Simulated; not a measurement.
# CHN with CH2F2: structure and interaction energy

How do CHN and CH2F2 sit together, how strongly do they interact, and which methods get it right?

Computed with an electronic-structure code, Gaussian basis. Level: PBE0-D4 structure, single points in def2-TZVPPD.

Levels: PBE-D4, revPBE-D4, BLYP-D4, r2SCAN-D4, B97M-V, PBE0-D4, B3LYP-D4, HSE06-D4, wB97X-V, wB97M-V, B2PLYP, Hartree-Fock, MP2, CCSD, CCSD(T). The reference is CCSD(T) extrapolated to the basis limit.

Cores are frozen in the correlated methods. B3LYP uses VWN-RPA correlation. B2PLYP carries no dispersion term here.

176 further runs of the same task are left out: 176 set aside as unsound or not needed. Runs told in other sessions of the task aren't counted.

## 1. The starting structure

The pair, from a GFN2-xTB docking trial: 8 atoms, charge 0, spin multiplicity 1.

Atoms are counted from 1 here; the program's logs count them from 0.

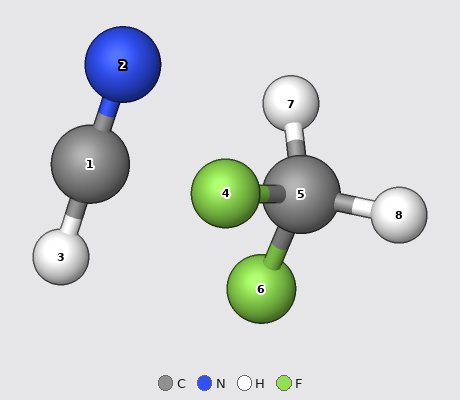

As it starts; carbon grey, nitrogen blue, hydrogen white, fluorine green; atoms are numbered from 1 in the order of the file.

As a file:

| atom | x (Å) | y (Å) | z (Å) |
| --- | --- | --- | --- |
| C1 | -0.1015 | 0.1215 | -2.1523 |
| N2 | 0.8741 | -0.4085 | -1.9050 |
| H3 | -1.0122 | 0.6081 | -2.3768 |
| F4 | 0.6501 | 1.0229 | 1.6806 |
| C5 | 0.0751 | -0.1348 | 1.3037 |
| F6 | -1.0254 | 0.1668 | 0.5856 |
| H7 | 0.7749 | -0.6888 | 0.6625 |
| H8 | -0.2351 | -0.6871 | 2.2016 |

Atoms 1 to 3 are fragment A (CHN), the rest fragment B (CH2F2).

## 2. A first relaxation in a small basis

pre/in.yaml reads:

```yaml
crystal:
  periodic: [false, false, false]
  atoms:
    - {symbol: C, position_ang: [-0.101500, 0.121500, -2.152300]}
    - {symbol: N, position_ang: [0.874100, -0.408500, -1.905000]}
    - {symbol: H, position_ang: [-1.012200, 0.608100, -2.376800]}
    - {symbol: F, position_ang: [0.650100, 1.022900, 1.680600]}
    - {symbol: C, position_ang: [0.075100, -0.134800, 1.303700]}
    - {symbol: F, position_ang: [-1.025400, 0.166800, 0.585600]}
    - {symbol: H, position_ang: [0.774900, -0.688800, 0.662500]}
    - {symbol: H, position_ang: [-0.235100, -0.687100, 2.201600]}
basis:
  gaussian: {orbitals: def2-SVP}
hamiltonian: {xc: pbe, dispersion: d4}
relax: {f_tol: 0.03, max_steps: 250}
```

The run is started by

```
$ dft run in.yaml --threads 4 --pin off --events-out ev --progress --plain --max-ram 9574MiB
```

Output (excerpt; [...] marks lines left out):

```text
Functional definition: PBE
  name "PBE"
  cite "Perdew, Burke & Ernzerhof, Phys. Rev. Lett. 77, 3865 (1996) doi:10.1103/PhysRevLett.77.3865"
  parent pbe
[...]
958 factors; their error is unknown
[...]
mean field -9028.61790069 eV, -331.7955880333 hartree, gradient 4.1e-5 eV, S^2 0.000000; 0 other end points of the search recorded, 0 dependent functions left out
[...]
reference -9028.61792578 eV, -331.7955889555 hartree; 20, 20 occupied and 65, 65 virtual orbitals, 958 factors
relax step   1: F+E_penalty+E_count = -9028.71223947 eV  Δ(F+E_penalty+E_count) = +0.000e0 eV  max|allowed force component| = 3.284e0 eV/Å  Δτ_max = 0.0000 Å  (26 SCF iters, accepted)
[...]
Atom 0 at    -0.102900     0.023906    -2.141963 Å, force     0.002508    -0.001859     0.001621 eV/Å
Atom 1 at     0.893684    -0.567493    -2.001323 Å, force    -0.004417     0.002822    -0.001169 eV/Å
Atom 2 at    -1.031706     0.576438    -2.257708 Å, force     0.001302    -0.000668    -0.000005 eV/Å
Atom 3 at     0.600591     1.005211     1.933642 Å, force    -0.003470    -0.001766    -0.003718 eV/Å
Atom 4 at     0.078642    -0.068756     1.286086 Å, force     0.000823     0.003651     0.006186 eV/Å
Atom 5 at    -1.019856     0.331732     0.570655 Å, force     0.005052    -0.000078    -0.000392 eV/Å
Atom 6 at     0.831423    -0.476130     0.574517 Å, force    -0.000441    -0.000422    -0.003083 eV/Å
Atom 7 at    -0.249877    -0.824808     2.035994 Å, force    -0.001358    -0.001682     0.000561 eV/Å
Dipole moment:    -0.369292    -0.023441    -0.048128 e Å
```

Run time: 10 s. Hardware: 4 threads of Arm Neoverse V1, shared host.

Along the way:

| step | energy from step 1 (eV) | largest force component (eV/Å) |
| --- | --- | --- |
| 1 | 0.0000 | 3.2843 |
| 2 | -0.0968 | 0.8172 |
| 3 | -0.1009 | 0.2171 |
| 4 | -0.1027 | 0.0730 |
| 5 | -0.1042 | 0.0581 |
| 6 | -0.1047 | 0.0306 |
| 7 | -0.1054 | 0.0786 |
| 8 | -0.1058 | 0.0717 |
| 9 | -0.1062 | 0.0545 |
| 10 | -0.1063 | 0.0509 |
| 11 | -0.1063 | 0.0349 |
| 12 | -0.1064 | 0.0062 |

Distances of close pairs at the start and the end, largest changes first:

| bond | before (Å) | after (Å) | change (Å) |
| --- | --- | --- | --- |
| C1–H3 | 1.057 | 1.087 | +0.030 |
| C1–N2 | 1.137 | 1.167 | +0.030 |
| C5–F6 | 1.348 | 1.371 | +0.023 |
| C5–H8 | 1.099 | 1.114 | +0.016 |
| C5–H7 | 1.099 | 1.113 | +0.014 |
| F4–C5 | 1.346 | 1.358 | +0.012 |

## 3. Relaxation at PBE0-D4

relax/in.yaml reads:

```yaml
crystal:
  periodic: [false, false, false]
  atoms:
    - {symbol: C, position_ang: [-0.102900, 0.023906, -2.141963]}
    - {symbol: N, position_ang: [0.893684, -0.567493, -2.001323]}
    - {symbol: H, position_ang: [-1.031706, 0.576438, -2.257708]}
    - {symbol: F, position_ang: [0.600591, 1.005211, 1.933642]}
    - {symbol: C, position_ang: [0.078642, -0.068756, 1.286086]}
    - {symbol: F, position_ang: [-1.019856, 0.331732, 0.570655]}
    - {symbol: H, position_ang: [0.831423, -0.476130, 0.574517]}
    - {symbol: H, position_ang: [-0.249877, -0.824808, 2.035994]}
basis:
  gaussian: {orbitals: def2-TZVP}
hamiltonian: {xc: pbe0, dispersion: d4}
relax: {f_tol: 0.005, max_steps: 200}
```

The run is started by

```
$ dft run in.yaml --threads 4 --pin off --events-out ev --progress --plain --max-ram 9574MiB
```

Output (excerpt; [...] marks lines left out):

```text
Functional definition: PBE0
  name "PBE0"
  cite "Adamo & Barone, J. Chem. Phys. 110, 6158 (1999) doi:10.1063/1.478522"
[... 2 set-up lines as earlier in the session ...]
[...]
959 factors; their error is unknown
[...]
mean field -9039.64683982 eV, -332.2008940707 hartree, gradient 5.1e-5 eV, S^2 0.000000; 0 other end points of the search recorded, 0 dependent functions left out
[...]
Atom 4 at     0.059667    -0.098569     1.312175 Å, force    -0.000139     0.001255     0.000528 eV/Å
Atom 5 at    -1.084237     0.207939     0.645863 Å, force     0.000113    -0.000190     0.001095 eV/Å
Atom 6 at     0.761265    -0.551290     0.608264 Å, force     0.000430     0.000052     0.000462 eV/Å
Atom 7 at    -0.195981    -0.748383     2.152989 Å, force    -0.000050     0.000651    -0.001360 eV/Å
Dipole moment:    -0.374270    -0.007797     0.007361 e Å
```

It took 34 s on 4 threads of Arm Neoverse V1, shared host.

The steps of the relaxation:

| step | energy from step 1 (eV) | largest force component (eV/Å) |
| --- | --- | --- |
| 1 | 0.0000 | 2.1905 |
| 2 | -0.0556 | 0.2558 |
| 3 | -0.0602 | 0.2838 |
| 4 | -0.0606 | 0.0481 |
| 5 | -0.0607 | 0.0141 |
| 6 | -0.0607 | 0.0104 |
| 7 | -0.0608 | 0.0189 |
| 8 | -0.0608 | 0.0224 |
| 9 | -0.0609 | 0.0289 |
| 10 | -0.0609 | 0.0222 |
| 11 | -0.0610 | 0.0142 |
| 12 | -0.0610 | 0.0138 |
| 13 | -0.0610 | 0.0118 |
| 14 | -0.0610 | 0.0059 |
| 15 | -0.0610 | 0.0017 |

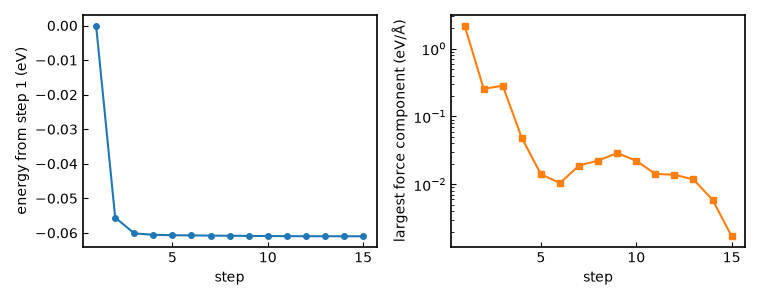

Energy and force, step by step.

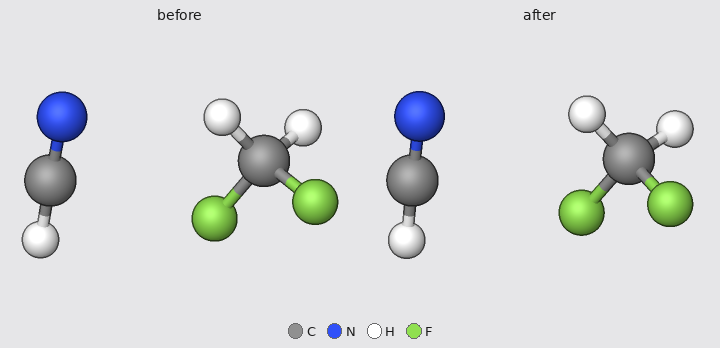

Before and after, at one scale.

Close pairs (by a distance rule), those that changed most:

| bond | before (Å) | after (Å) | change (Å) |
| --- | --- | --- | --- |
| C1–N2 | 1.167 | 1.146 | -0.022 |
| C5–H8 | 1.114 | 1.093 | -0.021 |
| C5–H7 | 1.113 | 1.092 | -0.021 |
| C1–H3 | 1.087 | 1.069 | -0.018 |
| C5–F6 | 1.371 | 1.359 | -0.012 |
| F4–C5 | 1.358 | 1.351 | -0.008 |

The shortest distance between the fragments is N2–H7, 2.71 Å; measured against covalent radii the tightest is C1–F6, 3.00 Å.

Counterpoise needs three runs a level at this geometry: the pair (ab), and each fragment in the basis of the whole pair, with ghost atoms in place of the other (a, b).

## 4. PBE-D4/def2-TZVPPD

ab/in.yaml reads:

```yaml
crystal:
  periodic: [false, false, false]
  atoms:
    - {symbol: C, position_ang: [-0.064211, 0.061340, -2.176597]}
    - {symbol: N, position_ang: [0.891083, -0.566436, -2.100027]}
    - {symbol: H, position_ang: [-0.956639, 0.646920, -2.232625]}
    - {symbol: F, position_ang: [0.589054, 1.048580, 1.789858]}
    - {symbol: C, position_ang: [0.059667, -0.098569, 1.312175]}
    - {symbol: F, position_ang: [-1.084237, 0.207939, 0.645863]}
    - {symbol: H, position_ang: [0.761265, -0.551290, 0.608264]}
    - {symbol: H, position_ang: [-0.195981, -0.748383, 2.152989]}
basis:
  gaussian: {orbitals: "def2-TZVPPD.json"}
hamiltonian: {xc: pbe, dispersion: d4}
```

a/in.yaml reads:

```yaml
crystal:
  periodic: [false, false, false]
  atoms:
    - {symbol: C, position_ang: [-0.064211, 0.061340, -2.176597]}
    - {symbol: N, position_ang: [0.891083, -0.566436, -2.100027]}
    - {symbol: H, position_ang: [-0.956639, 0.646920, -2.232625]}
basis:
  gaussian:
    orbitals: "def2-TZVPPD.json"
    ghost_atoms:
      - {symbol: F, position_ang: [0.589054, 1.048580, 1.789858]}
      - {symbol: C, position_ang: [0.059667, -0.098569, 1.312175]}
      - {symbol: F, position_ang: [-1.084237, 0.207939, 0.645863]}
      - {symbol: H, position_ang: [0.761265, -0.551290, 0.608264]}
      - {symbol: H, position_ang: [-0.195981, -0.748383, 2.152989]}
hamiltonian: {xc: pbe, dispersion: d4}
```

b/in.yaml reads:

```yaml
crystal:
  periodic: [false, false, false]
  atoms:
    - {symbol: F, position_ang: [0.589054, 1.048580, 1.789858]}
    - {symbol: C, position_ang: [0.059667, -0.098569, 1.312175]}
    - {symbol: F, position_ang: [-1.084237, 0.207939, 0.645863]}
    - {symbol: H, position_ang: [0.761265, -0.551290, 0.608264]}
    - {symbol: H, position_ang: [-0.195981, -0.748383, 2.152989]}
basis:
  gaussian:
    orbitals: "def2-TZVPPD.json"
    ghost_atoms:
      - {symbol: C, position_ang: [-0.064211, 0.061340, -2.176597]}
      - {symbol: N, position_ang: [0.891083, -0.566436, -2.100027]}
      - {symbol: H, position_ang: [-0.956639, 0.646920, -2.232625]}
hamiltonian: {xc: pbe, dispersion: d4}
```

The basis file named in the input lies beside it (Basis Set Exchange, JSON).

The same command starts each run, in its folder.

The run is started by

```
$ dft run in.yaml --threads 4 --pin off --events-out ev --progress --plain --max-ram 9574MiB
```

ab printed (excerpt; [...] marks lines left out):

```text
[... 4 set-up lines as earlier in the session ...]
[...]
1098 factors; their error is unknown
[...]
mean field -9039.75991197 eV, -332.2050493957 hartree, gradient 4.2e-5 eV, S^2 0.000000; 0 other end points of the search recorded, 0 dependent functions left out
reference -9039.75996736 eV, -332.2050514312 hartree; 20, 20 occupied and 222, 222 virtual orbitals, 1098 factors
Total energy: -9039.85019697 eV, -332.2083673082 hartree
```

a printed (excerpt; [...] marks lines left out):

```text
[... 4 set-up lines as earlier in the session ...]
[...]
1056 factors; their error is unknown
[...]
mean field -2540.11720737 eV, -93.3475856174 hartree, gradient 4.7e-5 eV, S^2 0.000000; 0 other end points of the search recorded, 0 dependent functions left out
reference -2540.11724198 eV, -93.3475868896 hartree; 7, 7 occupied and 235, 235 virtual orbitals, 1056 factors
Total energy: -2540.13576875 eV, -93.3482677358 hartree
```

b printed (excerpt; [...] marks lines left out):

```text
[... 4 set-up lines as earlier in the session ...]
[...]
1071 factors; their error is unknown
[...]
mean field -6499.56074861 eV, -238.8544519510 hartree, gradient 7.7e-5 eV, S^2 0.000000; 0 other end points of the search recorded, 0 dependent functions left out
reference -6499.56079610 eV, -238.8544536960 hartree; 13, 13 occupied and 229, 229 virtual orbitals, 1071 factors
Total energy: -6499.59744691 eV, -238.8558005885 hartree
```

Wall times: 1.9 s (ab), 1.1 s (a), 1.4 s (b) on 4 threads of Arm Neoverse V1, shared host.

Interaction energy, ab − a − b: -2.70 kcal/mol.

## 5. r2SCAN-D4/def2-TZVPPD

The same edit goes into each in.yaml of step 4 (ab, a, b):

```diff
-hamiltonian: {xc: pbe, dispersion: d4}
+hamiltonian: {xc: r2scan, dispersion: d4}
```

One command serves all of them, each in its own folder.

The run is started by

```
$ dft run in.yaml --threads 4 --pin off --events-out ev --progress --plain --max-ram 9574MiB
```

ab printed (excerpt; [...] marks lines left out):

```text
Functional definition: r2SCAN
  name "r2SCAN"
  cite "Furness, Kaplan, Ning, Perdew & Sun, J. Phys. Chem. Lett. 11, 8208 (2020) doi:10.1021/acs.jpclett.0c02405"
  cite "Furness, Kaplan, Ning, Perdew & Sun, J. Phys. Chem. Lett. 11, 9248 (2020) doi:10.1021/acs.jpclett.0c03077"
  parent r2scan
[...]
1098 factors; their error is unknown
[...]
mean field -9044.96142051 eV, -332.3962013087 hartree, gradient 6.7e-5 eV, S^2 0.000000; 0 other end points of the search recorded, 0 dependent functions left out
reference -9044.96143842 eV, -332.3962019668 hartree; 20, 20 occupied and 222, 222 virtual orbitals, 1098 factors
Total energy: -9044.98681510 eV, -332.3971345425 hartree
```

a printed (excerpt; [...] marks lines left out):

```text
[... 5 set-up lines as earlier in the session ...]
[...]
1056 factors; their error is unknown
[...]
mean field -2541.67448382 eV, -93.4048144716 hartree, gradient 3.4e-5 eV, S^2 0.000000; 0 other end points of the search recorded, 0 dependent functions left out
reference -2541.67449413 eV, -93.4048148503 hartree; 7, 7 occupied and 235, 235 virtual orbitals, 1056 factors
Total energy: -2541.67867309 eV, -93.4049684245 hartree
```

Log of b (excerpt; [...] marks lines left out):

```text
[... 5 set-up lines as earlier in the session ...]
[...]
1071 factors; their error is unknown
[...]
mean field -6503.18054941 eV, -238.9874771768 hartree, gradient 1.4e-5 eV, S^2 0.000000; 0 other end points of the search recorded, 0 dependent functions left out
reference -6503.18056526 eV, -238.9874777594 hartree; 13, 13 occupied and 229, 229 virtual orbitals, 1071 factors
Total energy: -6503.18917251 eV, -238.9877940698 hartree
```

They took 3.6 s (ab), 2.1 s (a), 3 s (b) on 4 threads of Arm Neoverse V1, shared host.

E(ab) − E(a) − E(b) = -2.74 kcal/mol.

## 6. PBE0-D4/def2-TZVPPD

Changes to ab/in.yaml since step 5:

```diff
@@ -13,2 +13,3 @@
   gaussian: {orbitals: "def2-TZVPPD.json"}
-hamiltonian: {xc: r2scan, dispersion: d4}
+hamiltonian: {xc: pbe0, dispersion: d4}
+output: {orbitals: {seedname: orbitals}}
```

Changes to a/in.yaml since step 5:

```diff
@@ -15,2 +15,2 @@
       - {symbol: H, position_ang: [-0.195981, -0.748383, 2.152989]}
-hamiltonian: {xc: r2scan, dispersion: d4}
+hamiltonian: {xc: pbe0, dispersion: d4}
```

Changes to b/in.yaml since step 5:

```diff
@@ -15,2 +15,2 @@
       - {symbol: H, position_ang: [-0.956639, 0.646920, -2.232625]}
-hamiltonian: {xc: r2scan, dispersion: d4}
+hamiltonian: {xc: pbe0, dispersion: d4}
```

The same command starts each run, in its folder.

The run is started by

```
$ dft run in.yaml --threads 4 --pin off --events-out ev --progress --plain --max-ram 9574MiB
```

Output in ab (excerpt; [...] marks lines left out):

```text
[... 5 set-up lines as earlier in the session ...]
[...]
1098 factors; their error is unknown
[...]
mean field -9039.79130202 eV, -332.2062029587 hartree, gradient 2.9e-5 eV, S^2 0.000000; 0 other end points of the search recorded, 0 dependent functions left out
reference -9039.79134283 eV, -332.2062044584 hartree; 20, 20 occupied and 222, 222 virtual orbitals, 1098 factors
Total energy: -9039.86801733 eV, -332.2090221943 hartree
```

Output in a (excerpt; [...] marks lines left out):

```text
[... 5 set-up lines as earlier in the session ...]
[...]
1056 factors; their error is unknown
[...]
mean field -2540.07510868 eV, -93.3460385194 hartree, gradient 6.0e-5 eV, S^2 0.000000; 0 other end points of the search recorded, 0 dependent functions left out
reference -2540.07513380 eV, -93.3460394422 hartree; 7, 7 occupied and 235, 235 virtual orbitals, 1056 factors
Total energy: -2540.09015045 eV, -93.3465912942 hartree
```

b printed (excerpt; [...] marks lines left out):

```text
[... 5 set-up lines as earlier in the session ...]
[...]
1071 factors; their error is unknown
[...]
mean field -6499.62873897 eV, -238.8569505506 hartree, gradient 4.3e-5 eV, S^2 0.000000; 0 other end points of the search recorded, 0 dependent functions left out
reference -6499.62877312 eV, -238.8569518055 hartree; 13, 13 occupied and 229, 229 virtual orbitals, 1071 factors
Total energy: -6499.65839555 eV, -238.8580404099 hartree
```

Times: 4.3 s (ab), 1.2 s (a), 1.6 s (b) on 4 threads of Arm Neoverse V1, shared host.

Interaction energy, ab − a − b: -2.76 kcal/mol.

Fields of ab:

Orbitals, density, ELF and potential are computed afterwards from the orbital file.

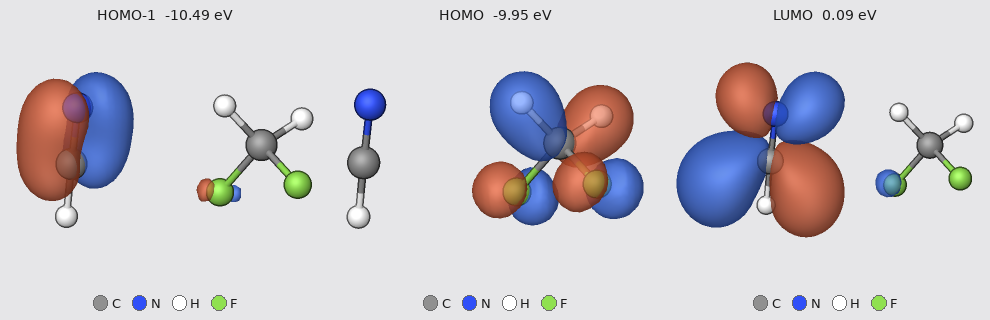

Frontier orbitals at PBE0-D4/def2-TZVPPD; each surface holds 70 % of the orbital's density, blue and red mark the sign.

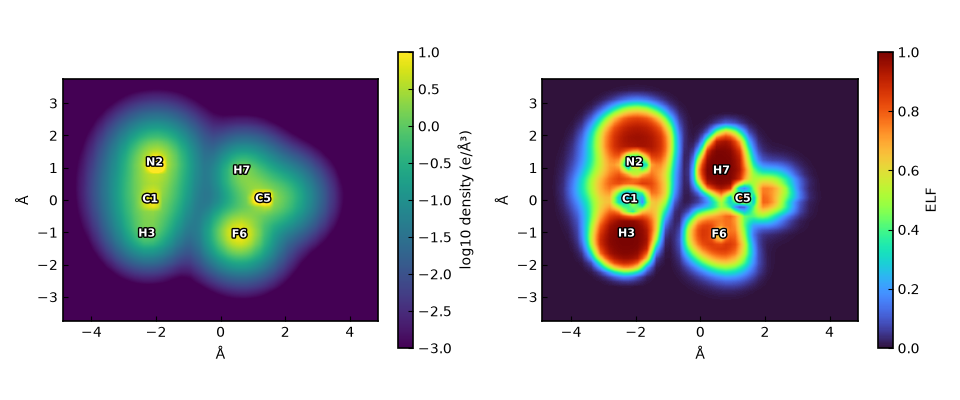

Density (left) and ELF (right) in a plane through or near 6 of the atoms.

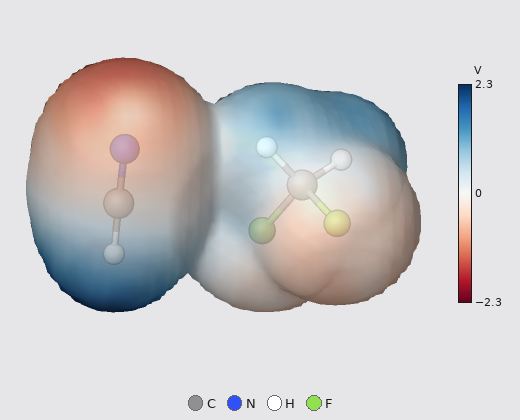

The potential that a unit positive charge feels on the 0.002 e/bohr³ surface, from -1.27 V near N2 to 2.30 V near H3.

## 7. B3LYP-D4/def2-TZVPPD

Changes to ab/in.yaml since step 6:

```diff
@@ -13,3 +13,2 @@
   gaussian: {orbitals: "def2-TZVPPD.json"}
-hamiltonian: {xc: pbe0, dispersion: d4}
-output: {orbitals: {seedname: orbitals}}
+hamiltonian: {xc: {name: B3LYP}, dispersion: d4}
```

Changes to a/in.yaml since step 6:

```diff
@@ -15,2 +15,2 @@
       - {symbol: H, position_ang: [-0.195981, -0.748383, 2.152989]}
-hamiltonian: {xc: pbe0, dispersion: d4}
+hamiltonian: {xc: {name: B3LYP}, dispersion: d4}
```

Changes to b/in.yaml since step 6:

```diff
@@ -15,2 +15,2 @@
       - {symbol: H, position_ang: [-0.956639, 0.646920, -2.232625]}
-hamiltonian: {xc: pbe0, dispersion: d4}
+hamiltonian: {xc: {name: B3LYP}, dispersion: d4}
```

One command serves all of them, each in its own folder.

The run is started by

```
$ dft run in.yaml --threads 4 --pin off --events-out ev --progress --plain --max-ram 9574MiB
```

Output in ab (excerpt; [...] marks lines left out):

```text
Functional definition: B3LYP
  name "B3LYP"
  cite "Stephens, Devlin, Chabalowski & Frisch, J. Phys. Chem. 98, 11623 (1994) doi:10.1021/j100096a001"
  cite "Becke, Phys. Rev. A 38, 3098 (1988) doi:10.1103/PhysRevA.38.3098"
  cite "Lee, Yang & Parr, Phys. Rev. B 37, 785 (1988) doi:10.1103/PhysRevB.37.785"
  cite "Vosko, Wilk & Nusair, Can. J. Phys. 58, 1200 (1980) doi:10.1139/p80-159"
[...]
1098 factors; their error is unknown
[...]
mean field -9049.57826671 eV, -332.5658672772 hartree, gradient 3.7e-5 eV, S^2 0.000000; 0 other end points of the search recorded, 0 dependent functions left out
reference -9049.57855603 eV, -332.5658779095 hartree; 20, 20 occupied and 222, 222 virtual orbitals, 1098 factors
Total energy: -9049.71948842 eV, -332.5710570791 hartree
```

Log of a (excerpt; [...] marks lines left out):

```text
[... 6 set-up lines as earlier in the session ...]
[...]
1056 factors; their error is unknown
[...]
mean field -2543.31201771 eV, -93.4649927319 hartree, gradient 1.4e-5 eV, S^2 0.000000; 0 other end points of the search recorded, 0 dependent functions left out
reference -2543.31221086 eV, -93.4649998300 hartree; 7, 7 occupied and 235, 235 virtual orbitals, 1056 factors
Total energy: -2543.34223225 eV, -93.4661030958 hartree
```

b printed (excerpt; [...] marks lines left out):

```text
[... 6 set-up lines as earlier in the session ...]
[...]
1071 factors; their error is unknown
[...]
mean field -6506.20142379 eV, -239.0984922626 hartree, gradient 4.7e-5 eV, S^2 0.000000; 0 other end points of the search recorded, 0 dependent functions left out
reference -6506.20165464 eV, -239.0985007460 hartree; 13, 13 occupied and 229, 229 virtual orbitals, 1071 factors
Total energy: -6506.26037561 eV, -239.1006587022 hartree
```

Times: 3 s (ab), 1.5 s (a), 1.9 s (b) on 4 threads of Arm Neoverse V1, shared host.

Interaction energy, ab − a − b: -2.70 kcal/mol.

(Part 1 of 4 ends here.)
